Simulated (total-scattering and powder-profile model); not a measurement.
# How far must one measure? G(r) of CuSe₂ and the range of Q

CuSe₂ (space group Pnnm, No. 58); a = 5.025 Å, b = 6.194 Å and c = 3.745 Å. G(r) was computed from the structure for X-rays, with the data cut at Q = 16, 24 and 35 Å⁻¹.

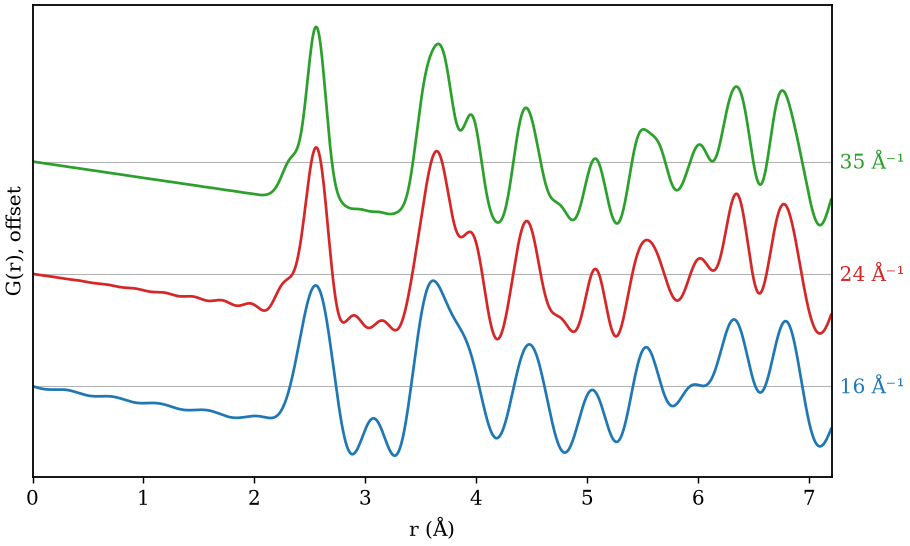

Two distances can be told apart only if they differ by about π/Q_max, which is 0.20 Å at 16 Å⁻¹ and 0.09 Å at 35 Å⁻¹. Thermal motion sets another limit: the pairs at the first distance alone give a peak about 0.20 Å wide, however far the data go. The cut also leaves ripples around every peak, with a period of about 2π/Q_max, 0.39 Å in the lowest curve. They are no distances, though they look like small peaks.
